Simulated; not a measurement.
**N2O on TiO2 (Anatase) (101)**

Aim: for TiO2 (Anatase), cut and relax a (101) slab, then find where and how strongly N2O adsorbs.

Method: DFT PBE+D3(BJ), scalar-relativistic, plane waves, PAW.

1 further run of the same task is left out (set aside as unsound or not needed).

## (1) The system as given

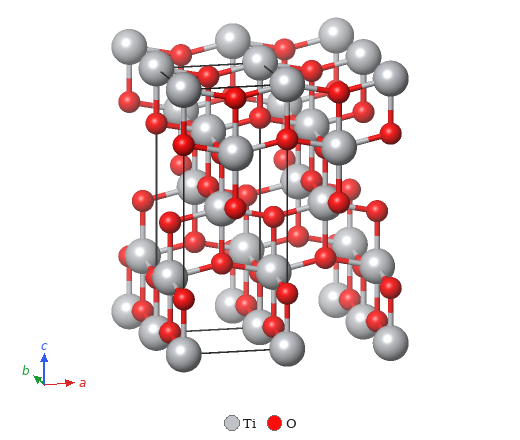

The starting structure, seen slightly off an axis (titanium light grey, oxygen red). 2×2×1 cells are drawn. Atoms on the faces are drawn again on the opposite ones. The cell drawn here is the conventional one.

Structure file:

```
Ti O
1.0
    -1.89368    1.89368    4.78570
     1.89368   -1.89368    4.78570
     1.89368    1.89368   -4.78570
Ti O
2 4
Direct
  0.00000 0.00000 0.00000
  0.75000 0.25000 0.50000
  0.20810 0.20810 0.00000
  0.95810 0.45810 0.50000
  0.54190 0.04190 0.50000
  0.79190 0.79190 0.00000
```

It is the result of an earlier relaxation at this level (volume 11.44 Å³/atom; gap on the mesh: 2.12 eV).

## (2) The slab

Miller indices refer to the conventional cell of the relaxed bulk, I4_1/amd (No. 141): a = 3.787 Å, b = 3.787 Å, c = 9.571 Å, α = 90.00°, β = 90.00°, γ = 90.00°.

A (101) slab, 9.4 Å thick as cut, with 17 Å of vacuum, in a 2×1 surface cell; its outer planes are O (top) and O (bottom).

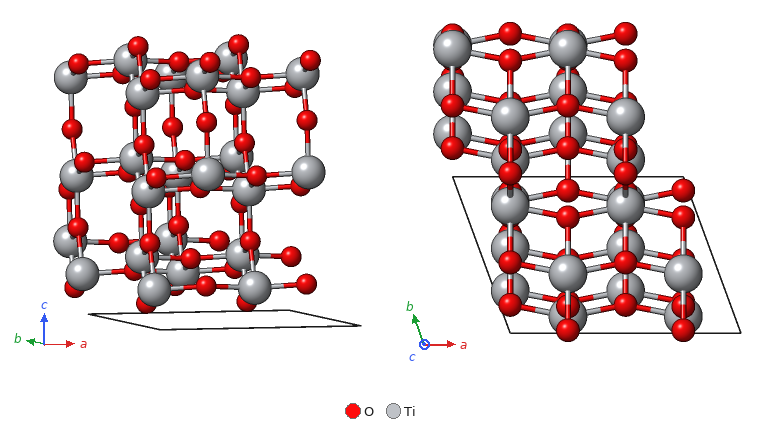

The slab as cut, seen from the side (left, normal up) and from above (right); oxygen red, titanium light grey. 1×2 surface cells are drawn, with atoms on the cell's edges repeated; the outline under the slab is one cell, and the vacuum is left out.

## (3) Relaxing the clean slab

input.yaml

```yaml
crystal:
  lattice:
    - [7.5747342085, 0.0, 0.0]
    - [-1.8936835521, 5.1467408137, 0.0]
    - [0.0, 0.0, 26.3895230012]
  atoms:
    - { symbol: O, position: [0.1576537502, 0.630615001, 0.3220975233] }
    - { symbol: O, position: [0.6576537502, 0.630615001, 0.3220975233] }
    - { symbol: Ti, position: [0.0676893311, 0.2707573244, 0.3498686605] }
    - { symbol: Ti, position: [0.5676893311, 0.2707573244, 0.3498686605] }
    - { symbol: O, position: [0.299576083, 0.1983043321, 0.3554600432] }
    - { symbol: O, position: [0.799576083, 0.1983043321, 0.3554600432] }
    - { symbol: O, position: [0.4777249119, 0.9108996478, 0.3776397977] }
    - { symbol: O, position: [0.9777249119, 0.9108996478, 0.3776397977] }
    - { symbol: Ti, position: [0.2096116639, 0.8384466555, 0.3832311804] }
    - { symbol: Ti, position: [0.7096116639, 0.8384466555, 0.3832311804] }
    - { symbol: O, position: [0.1196472447, 0.4785889789, 0.4110023176] }
    - { symbol: O, position: [0.6196472447, 0.4785889789, 0.4110023176] }
    - { symbol: O, position: [0.2253430813, 0.9013723253, 0.4555476029] }
    - { symbol: O, position: [0.7253430813, 0.9013723253, 0.4555476029] }
    - { symbol: Ti, position: [0.1353786622, 0.5415146487, 0.4833187401] }
    - { symbol: Ti, position: [0.6353786622, 0.5415146487, 0.4833187401] }
    - { symbol: O, position: [0.3672654141, 0.4690616564, 0.4889101228] }
    - { symbol: O, position: [0.8672654141, 0.4690616564, 0.4889101228] }
    - { symbol: O, position: [0.545414243, 0.1816569721, 0.5110898772] }
    - { symbol: O, position: [0.045414243, 0.1816569721, 0.5110898772] }
    - { symbol: Ti, position: [0.277300995, 0.1092039798, 0.5166812599] }
    - { symbol: Ti, position: [0.777300995, 0.1092039798, 0.5166812599] }
    - { symbol: O, position: [0.1873365758, 0.7493463032, 0.5444523971] }
    - { symbol: O, position: [0.6873365758, 0.7493463032, 0.5444523971] }
    - { symbol: O, position: [0.2930324124, 0.1721296497, 0.5889976824] }
    - { symbol: O, position: [0.7930324124, 0.1721296497, 0.5889976824] }
    - { symbol: Ti, position: [0.2030679933, 0.8122719731, 0.6167688196] }
    - { symbol: Ti, position: [0.7030679933, 0.8122719731, 0.6167688196] }
    - { symbol: O, position: [0.4349547452, 0.7398189808, 0.6223602023] }
    - { symbol: O, position: [0.9349547452, 0.7398189808, 0.6223602023] }
    - { symbol: O, position: [0.6131035741, 0.4524142965, 0.6445399568] }
    - { symbol: O, position: [0.1131035741, 0.4524142965, 0.6445399568] }
    - { symbol: Ti, position: [0.344990326, 0.3799613042, 0.6501313395] }
    - { symbol: Ti, position: [0.844990326, 0.3799613042, 0.6501313395] }
    - { symbol: O, position: [0.2550259069, 0.0201036276, 0.6779024767] }
    - { symbol: O, position: [0.7550259069, 0.0201036276, 0.6779024767] }
basis:
  ecutwfc: 420
kpoints:
  mp_grid: { grid: [4, 5, 1] }
hamiltonian:
  xc: pbe
  dispersion: d3bj
scf:
  occupations: { method: gaussian, width: 0.05 }
output:
  forces: true
  eigenvalues: true
  write_density: true
  write_potential: true
  elf: true
  volumetric_format: npy
relax:
  adjacent_minimum: "off"
  f_tol: 0.03
  max_steps: 70
  constraints:
    - { sites: [0, 1, 2, 3, 4, 5, 6, 7, 8, 9, 10, 11, 12, 13, 14, 15, 16, 17] }
efield:
  axis: 3
  dipole_correction: true
```

The run is started by

```sh
> dft run input.yaml --threads 8 --pin off --max-ram 22528MiB --backend cpu --events-out ev --progress --plain --runs-dir out
```

Standard output:

```text
Warning: RAYON_NUM_THREADS=8 ignored (pool sized by the plan → 8); use --threads N
Engine: dft, x86_64-unknown-linux-gnu
Pseudopotentials: kind: paw
Pseudopotential: O, paw, valence charge 6, recommended cutoff 420 eV (normal), O.paw
Pseudopotential: Ti, paw, valence charge 12, recommended cutoff 420 eV (normal), Ti.paw
Functional definition: PBE
  parameter kappa = 0.804
  parameter beta = 0.06672455060314922
  exchange = pbe_x(kappa = kappa, mu = beta*pi^2/3)
  correlation = pbe_c(beta = beta)
Crystal: 36 atoms, lattice volume = 1028.801 Å³
Basis set: ecut = 420 eV, 20081 PW (Γ), exchange–correlation on 108×80×360 points (8 copies of the dense FFT grid, shifted against one another)
Bands: 180, of which v1, the nominal top of the filled ones, is band 144 counted from 1 (143 counted from 0)
Symmetry: 2 space group operations
k-points: 11 of 20 (time reversal used)
Non-local potential: O, projectors of the file, l = 0: 2, l = 1: 2, l = 2: 1
Non-local potential: Ti, projectors of the file, l = 0: 3, l = 1: 2, l = 2: 3, l = 3: 1
PAW form: soft (Blöchl's): semilocal exchange-correlation on the pseudo side does not see the compensation charge
PAW one-centre angular grid: O, 110 points (default); XC on 64 Gauss nodes
PAW one-centre angular grid: Ti, 590 points (default); XC on 64 Gauss nodes
Initial density: superposition of atomic densities (neutral atoms: chi_scale 0, normalization atom), corrected by the library's trained network
Initial wavefunctions: pseudopotential atomic-orbital guess
Functional: x = pbe(κ = 0.804, μ = 0.2195149727645171), c = pbe(β = 0.06672455060314922)
SCF iter   1: F=—  HF=-43665.761286 eV  |F-HF|=—  |Δ(HF+E_count)|=         —  Δρ=3.78e-3  dr2=1.76e-1  ethr=1.77e-3  p=-0.000 e·Å  D=-7.08e-13 V/Å  ΔV_dip=0.00 eV  dr2_dipole=5.57e-8  V_vac-E_F(+/−)=5.76/5.76 eV  ⟨swp⟩=5.5  Hψ=7885  notcnv=0  defer=7
efield: sawtooth ramp at fractional position 0.9500 (placed from the atoms, in the widest stretch of the axis that holds none; the zero of the levels goes with the place), width 0.1000; the density the first Hamiltonian is built on has a dipole p = -0.000 e·Å; the dipole correction subtracts the counter field D = -7.08e-13 V/Å, which shifts the + side's vacuum level by +0.00 eV against the − side's; the planar-averaged density in the ramp window peaks in size at 5.8e-6 e/Å³
preconditioner: auto → Resta (q_TF=auto, 2.207 Å⁻¹)  ε∞=4.0  [insulator: Δε(μ)=1.847 eV  Ē_g=9.334 eV  σ=0.050 eV  W_gap=1.00  n_scr=178 (ndim 8)  ℏωp=16.0 eV  f_vac=0.577  D(μ)=0.00/eV (n_scr^D=0)  ε∞_Penn≈4.0  vacuum switching on, ρ_ref=6.3e-3 e/Å³]
SCF iter   2: F=—  HF=-43665.771190 eV  |F-HF|=—  |Δ(HF+E_count)|=   9.90e-3  Δρ=3.06e-3  dr2=9.03e-2  ethr=6.12e-5  p=0.000 e·Å  D=1.79e-5 V/Å  ΔV_dip=-0.00 eV  dr2_dipole=4.91e-8  V_vac-E_F(+/−)=5.76/5.76 eV  ⟨swp⟩=2.0  Hψ=3237  notcnv=0  defer=314
SCF iter   3: F=—  HF=-43665.760484 eV  |F-HF|=—  |Δ(HF+E_count)|=   1.07e-2  Δρ=1.14e-3  dr2=7.81e-3  ethr=3.14e-5  p=0.000 e·Å  D=7.80e-6 V/Å  ΔV_dip=-0.00 eV  dr2_dipole=7.02e-9  V_vac-E_F(+/−)=5.76/5.76 eV  ⟨swp⟩=2.1  Hψ=2585  notcnv=0  defer=314
SCF iter   4: F=—  HF=-43665.765442 eV  |F-HF|=—  |Δ(HF+E_count)|=   4.96e-3  Δρ=8.24e-4  dr2=7.64e-3  ethr=2.71e-6  p=-0.000 e·Å  D=-5.35e-6 V/Å  ΔV_dip=0.00 eV  dr2_dipole=3.23e-9  V_vac-E_F(+/−)=5.76/5.76 eV  ⟨swp⟩=2.1  Hψ=2820  notcnv=0  defer=304
SCF iter   5: F=—  HF=-43665.764939 eV  |F-HF|=—  |Δ(HF+E_count)|=   5.03e-4  Δρ=1.37e-4  dr2=1.43e-4  ethr=2.65e-6  p=-0.000 e·Å  D=-4.37e-6 V/Å  ΔV_dip=0.00 eV  dr2_dipole=2.42e-9  V_vac-E_F(+/−)=5.76/5.76 eV  ⟨swp⟩=2.0  Hψ=2502  notcnv=0  defer=304
SCF iter   6: F=—  HF=-43665.765028 eV  |F-HF|=—  |Δ(HF+E_count)|=   8.90e-5  Δρ=7.57e-5  dr2=4.93e-5  ethr=4.96e-8  p=-0.000 e·Å  D=-9.06e-8 V/Å  ΔV_dip=0.00 eV  dr2_dipole=5.27e-12  V_vac-E_F(+/−)=5.76/5.76 eV  ⟨swp⟩=2.0  Hψ=2628  notcnv=0  defer=304
SCF iter   7: F=-43665.765063 eV  HF=-43665.765067 eV  |F-HF|=3.74e-6  |Δ(HF+E_count)|=   3.84e-5  Δρ=3.72e-5  dr2=1.24e-5  ethr=7.81e-9  p=0.000 e·Å  D=1.11e-6 V/Å  ΔV_dip=-0.00 eV  dr2_dipole=1.14e-10  V_vac-E_F(+/−)=5.76/5.76 eV  ⟨swp⟩=19.6  Hψ=20802  notcnv=0
SCF 1 converged in 7 iterations: F = -43665.765063 eV  dr2 = 1.24e-5
relax step   1: F+E_penalty+E_count = -43665.76506278 eV  Δ(F+E_penalty+E_count) = +0.000e0 eV  max|allowed force component| = 3.773e0 eV/Å  Δτ_max = 0.0000 Å  (7 SCF iters, dr2 threshold 2.25e-5 eV, accepted)
[... 14 lines left out ...]
relax step   2: F+E_penalty+E_count = -43666.90260004 eV  Δ(F+E_penalty+E_count) = -1.138e0 eV  max|allowed force component| = 1.992e0 eV/Å  Δτ_max = 0.1170 Å  (8 SCF iters, dr2 threshold 1.00e-4 eV, accepted)
[... 21 lines left out ...]
relax step   4: F+E_penalty+E_count = -43667.19426804 eV  Δ(F+E_penalty+E_count) = +4.892e-2 eV  max|allowed force component| = 1.442e0 eV/Å  Δτ_max = 0.1290 Å  (7 SCF iters, dr2 threshold 1.00e-4 eV, rejected (line search))
[... 27 lines left out ...]
relax step   6: F+E_penalty+E_count = -43667.38243441 eV  Δ(F+E_penalty+E_count) = -3.523e-3 eV  max|allowed force component| = 9.956e-2 eV/Å  Δτ_max = 0.0161 Å  (7 SCF iters, dr2 threshold 1.37e-6 eV, accepted)
[... 23 lines left out ...]
relax step   8: F+E_penalty+E_count = -43667.38204560 eV  Δ(F+E_penalty+E_count) = +1.805e-3 eV  max|allowed force component| = 1.408e-1 eV/Å  Δτ_max = 0.0208 Å  (7 SCF iters, dr2 threshold 2.59e-6 eV, rejected (line search))
[... 11 lines left out ...]
relax step   9: F+E_penalty+E_count = -43667.38536351 eV  Δ(F+E_penalty+E_count) = -1.513e-3 eV  max|allowed force component| = 9.904e-3 eV/Å  Δτ_max = 0.0094 Å  (8 SCF iters, accepted)
WARN: The output density's exchange-correlation potential varies sharply where the density is thin. Do not read a vacuum level from v_tot or v_xc, or from such a field of the output density. On a cell that repeats whose density bears no net charge and no dipole along the vacuum's axis use v_es (v_loc + v_h of the components); under efield.dipole_correction with no amplitude use v_es + v_field, which holds any external_charges[].barrier, or the levels of the report's work_function block, which leave it out; under a non-zero efield.amplitude the vacuum is tilted and has no level; on a cell that repeats and bears such a dipole with no correction it is tilted too, and efield.dipole_correction with no amplitude gives each side of its ramp a level where efield: is served; in a cell that repeats whose density bears a net charge (total_charge, or a fill off its count) it is curved and has none; of a slab under crystal.periodic whose density bears no net charge use v_es, which has a level on each side, short of where the two are joined; of another it falls or rises all the way out and has none; of a slab beside external_charges read slab_vacuum_level instead, which it has where they leave it neutral. The grid or the basis barely resolves most such structure, and the values can differ between equally converged runs; as a rule a tighter scf.convergence.dr2_threshold does not remove it. Where the density itself ripples (under the LDA too) a higher basis.ecutwfc lessens it. The files hold the spikes' plane waves up to the density's cutoff. Files: v_tot_of_output_density and the like, and their columns of v_z.tsv (output.write_potential); v_xc_of_output_density and the like, and their columns of v_comp_z.tsv (output.write_potential_components). Measured: with its Gaussian average of σ = 0.25 Å subtracted twice, the exchange-correlation potential is over 0.1 eV at 262 of the grid points where the equally averaged density (valence and model cores) is under 1e-3 e/Å³, and 0.263 eV at the most among them, at an averaged density of 2.8e-7 e/Å³. The input density's (outcome.potential() and, of a run that writes arrays, v_tot and v_xc) is over 0.1 eV, so measured, at 144 points of its own thin density, 0.319 eV at the most. See output.write_potential in the manual, Limitations
SCF converged after 8 iterations
Free energy (F): -43667.385364 eV
Harris-Foulkes:  -43667.385363 eV  (|F-HF|=2.40e-8)
Internal energy: -43667.385364 eV  (E = F + TS)
E sigma→0 (E₀):  -43667.385364 eV
Fermi energy:    -0.230668 eV
Dipole field:    D = -0.022486 V/Å  (p = -0.127843 e·Å, saw-weighted, corrected)
Work function:   Φ+ = 6.2896 eV   Φ− = 5.6962 eV
Levels:          The Fermi level and band energies are counted from a zero that moves with the ramp; work functions are not
--- Per-component energies (eV) ---
  E_band       = -5197.234532
  E_kinetic    = 7463.913739
  E_local      = -333773.784062  (includes V_loc(G=0)·N_el)
  E_nonlocal   = 1184.161578
  E_hartree    = 163259.170296
  E_xc         = -2948.748783
  E_vxc        = -3733.189110  (∫ρ·V_xc dr)
  E_paw        = -16332.656208  (= ΣΔE_a)
  E_vpaw       = -2856.842003  (= ΣTr[D̂ρ^β])
  E_aug_tail   = 0.060184  (compensation charges beyond the density's cutoff)
  E_efield     = 0.001437  (sawtooth field / dipole correction)
  E_vefield    = 0.074870  (∫n·V_field dr)
  E_ewald      = 137486.926004
  E_disp       = -6.429549  (pairwise vdW)
  E_smearing   = -0.000000  (= −TS)
  E_closure    = -0.000000  (closes the sum)
  Σ components = -43667.385364   (vs F -43667.385364, Δ=0.00e0)
--- Forces (eV/Å), atoms counted from 1 ---
  atom   1  O      0.00000835    -1.83320419     1.01915364
  atom   2  O      0.00000835    -1.83320419     1.01915364
  atom   3  Ti     0.00000179     3.80900555     1.73247812
  atom   4  Ti     0.00000179     3.80900555     1.73247812
  atom   5  O      0.00000066     0.29493616    -1.10056944
  atom   6  O      0.00000066     0.29493616    -1.10056944
  atom   7  O     -0.00000349     0.39946507    -0.11055242
  atom   8  O     -0.00000349     0.39946507    -0.11055242
  atom   9  Ti    -0.00000268    -1.57979079    -1.78266982
  atom  10  Ti    -0.00000268    -1.57979079    -1.78266982
  atom  11  O     -0.00000572    -1.04428261    -0.49008640
  atom  12  O     -0.00000572    -1.04428261    -0.49008640
  atom  13  O      0.00000525    -0.13812710    -0.14473020
  atom  14  O      0.00000525    -0.13812710    -0.14473020
  atom  15  Ti    -0.00000072    -0.05423110     1.00533582
  atom  16  Ti    -0.00000072    -0.05423110     1.00533582
  atom  17  O     -0.00000494     0.14369320    -0.12385330
  atom  18  O     -0.00000494     0.14369320    -0.12385330
  atom  19  O      0.00000076     0.00430076     0.00122047
  atom  20  O      0.00000076     0.00430076     0.00122047
  atom  21  Ti    -0.00000025    -0.00477249     0.00532459
  atom  22  Ti    -0.00000025    -0.00477249     0.00532459
  atom  23  O     -0.00000008     0.00077198    -0.00990368
  atom  24  O     -0.00000008     0.00077198    -0.00990368
  atom  25  O     -0.00000011     0.00263196     0.00478762
  atom  26  O     -0.00000011     0.00263196     0.00478762
  atom  27  Ti     0.00000028    -0.00434414    -0.00674586
  atom  28  Ti     0.00000028    -0.00434414    -0.00674586
  atom  29  O     -0.00000041    -0.00194077     0.00399731
  atom  30  O     -0.00000041    -0.00194077     0.00399731
  atom  31  O      0.00000069    -0.00070129    -0.00026397
  atom  32  O      0.00000069    -0.00070129    -0.00026397
  atom  33  Ti     0.00000007     0.00155675    -0.00772766
  atom  34  Ti     0.00000007     0.00155675    -0.00772766
  atom  35  O     -0.00000031     0.00512857     0.00480438
  atom  36  O     -0.00000031     0.00512857     0.00480438
  max |Σ_I F_I| component: 1.91e-4 eV/Å
--- Band table (eV; the first three rows and the last of 11) ---
[... 4 lines left out ...]
--- Relaxed structure (9 steps of the walk, 7 accepted, 0 SCFs on fresh bases) ---
  F+E_penalty+E_count = -43667.38536351 eV   max|allowed force component| = 9.904e-3 eV/Å
  atoms:
    - { symbol: O, position: [0.1576537502, 0.630615001, 0.3220975233] }
    - { symbol: O, position: [0.6576537502, 0.630615001, 0.3220975233] }
    - { symbol: Ti, position: [0.0676893311, 0.2707573244, 0.3498686605] }
    - { symbol: Ti, position: [0.5676893311, 0.2707573244, 0.3498686605] }
    - { symbol: O, position: [0.299576083, 0.19830433209999998, 0.3554600432] }
    - { symbol: O, position: [0.799576083, 0.19830433209999998, 0.3554600432] }
    - { symbol: O, position: [0.4777249119, 0.9108996478000001, 0.37763979769999995] }
    - { symbol: O, position: [0.9777249119, 0.9108996478000001, 0.37763979769999995] }
    - { symbol: Ti, position: [0.20961166390000002, 0.8384466555, 0.3832311803999999] }
    - { symbol: Ti, position: [0.7096116639, 0.8384466555, 0.3832311803999999] }
    - { symbol: O, position: [0.1196472447, 0.4785889789, 0.4110023176] }
    - { symbol: O, position: [0.6196472446999999, 0.4785889789, 0.4110023176] }
    - { symbol: O, position: [0.2253430813, 0.9013723253, 0.4555476029] }
    - { symbol: O, position: [0.7253430812999999, 0.9013723253, 0.4555476029] }
    - { symbol: Ti, position: [0.1353786622, 0.5415146487, 0.4833187400999999] }
    - { symbol: Ti, position: [0.6353786622000002, 0.5415146487, 0.4833187400999999] }
    - { symbol: O, position: [0.3672654141, 0.4690616564, 0.48891012279999996] }
    - { symbol: O, position: [0.8672654141000001, 0.4690616564, 0.48891012279999996] }
    - { symbol: O, position: [0.5452995869957912, 0.18119842483593093, 0.5105029048064943] }
    - { symbol: O, position: [0.04529958699579117, 0.18119842483593093, 0.5105029048064943] }
    - { symbol: Ti, position: [0.2747826843206803, 0.09913091453992047, 0.5152932488259714] }
    - { symbol: Ti, position: [0.7747826843206803, 0.09913091453992047, 0.5152932488259714] }
    - { symbol: O, position: [0.18920302856924578, 0.7568139373724823, 0.5454378718358456] }
    - { symbol: O, position: [0.6892030285692458, 0.7568139373724823, 0.5454378718358456] }
    - { symbol: O, position: [0.29854318895588094, 0.19417153854706445, 0.5876781018463979] }
    - { symbol: O, position: [0.7985431889558807, 0.19417153854706445, 0.5876781018463979] }
    - { symbol: Ti, position: [0.2071025444205249, 0.8284137388375941, 0.6230094199309083] }
    - { symbol: Ti, position: [0.707102544420525, 0.8284137388375941, 0.6230094199309083] }
    - { symbol: O, position: [0.43877265704289553, 0.7550937060320903, 0.6236357906631332] }
    - { symbol: O, position: [0.9387726570428955, 0.7550937060320903, 0.6236357906631332] }
    - { symbol: O, position: [0.6184374994398469, 0.47375307028749536, 0.6539044502678056] }
    - { symbol: O, position: [0.11843749943984686, 0.47375307028749536, 0.6539044502678056] }
    - { symbol: Ti, position: [0.3428306611762019, 0.37132488583762535, 0.6455858791642] }
    - { symbol: Ti, position: [0.842830661176202, 0.37132488583762535, 0.6455858791642] }
    - { symbol: O, position: [0.2645213796590852, 0.05809029904336909, 0.6776799604786885] }
    - { symbol: O, position: [0.7645213796590852, 0.05809029904336909, 0.6776799604786885] }
```

Run time: 3.9 min. Hardware: 8 threads of Intel Xeon 6975P-C (Granite Rapids), shared host; peak memory 6.5 GiB.

Step by step:

| step | energy from step 1 (eV/cell) | largest force component (eV/Å) |
| --- | --- | --- |
| 1 | 0.0000 | 3.7728 |
| 2 | -1.1375 | 1.9921 |
| 3 | -1.4781 | 0.9100 |
| 4 | -1.4292 | 1.4418 |
| 5 | -1.6138 | 0.1483 |
| 6 | -1.6174 | 0.0996 |
| 7 | -1.6188 | 0.0758 |
| 8 | -1.6170 | 0.1408 |
| 9 | -1.6203 | 0.0099 |

Step 1 is the start. Steps 4, 8 were tried and not accepted.

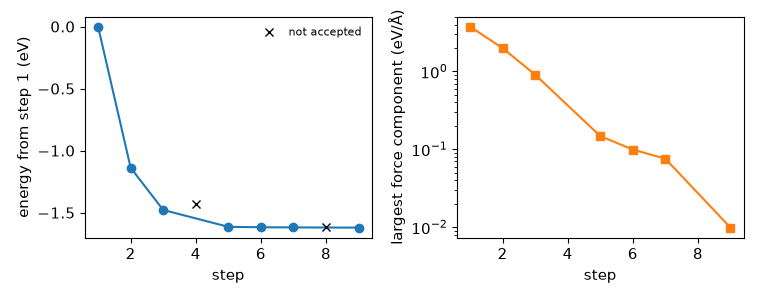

Energy and largest force along the relaxation.

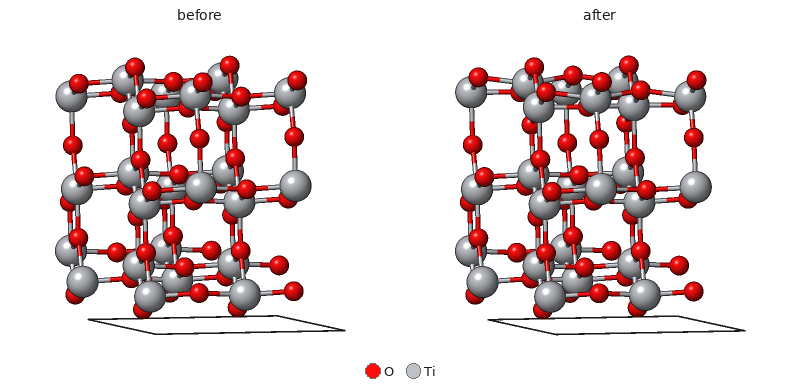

The structure before (left) and after (right) the relaxation, drawn at the same scale.

A dipole layer in the vacuum cancels the field that periodic copies would set up if the slab's two faces differ.

Atoms 1, 2, 3, 4, 5, 6, 7, 8, 9, 10, 11, 12, 13, 14, 15, 16, 17, 18, counted from 1, stay fixed.

Read from this run: gap on the mesh 2.00 eV; ionisation potential 7.29 eV (top face), 6.70 eV (bottom face); electron affinity 5.29 eV (top face), 4.70 eV (bottom face); dipole along +c -0.128 e·Å per cell.

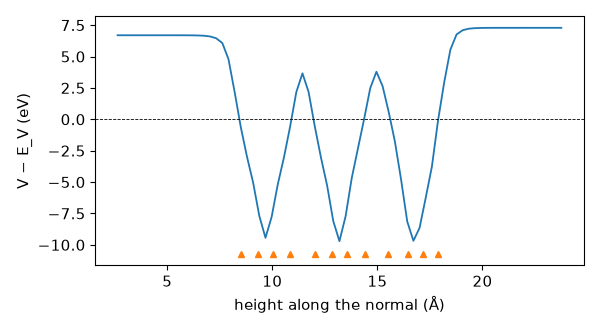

Plane-averaged electrostatic potential energy of an electron across the slab, counted from the valence-band top; triangles mark the atomic planes. The flat parts are the vacuum levels.

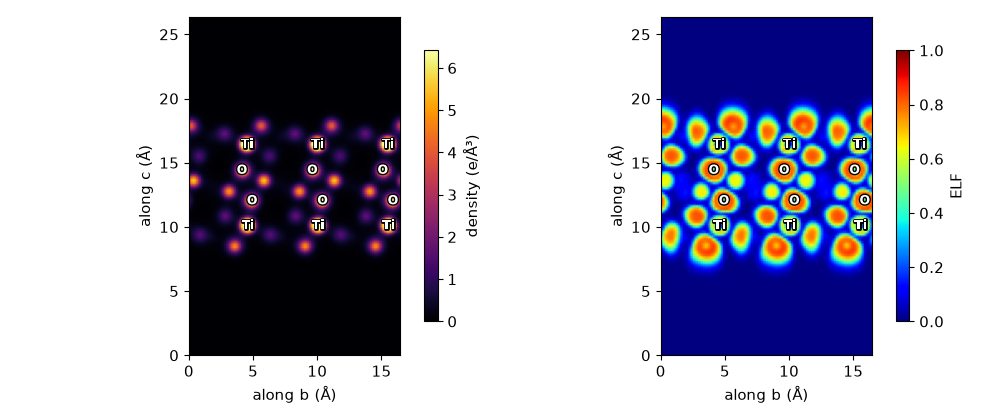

Density (left) and ELF (right) in a lattice plane of the grid's cell (edges 5.48 and 26.39 Å, at 0.207 of the third edge), which holds Ti and O. Only atoms in the plane are labelled; the density scale stops at 6.42 e/Å³. Both are smooth fields of the valence electrons: close to the nuclei they are not physical.

Outside the cores ELF peaks at 0.86 beside O, off the lines to its neighbours, 0.6 Å from O; 0.85 in the shell around O, 0.6 Å from O; 0.84 on the O–Ti line, 0.6 Å from O.

(Continued in part 2 of 4.)
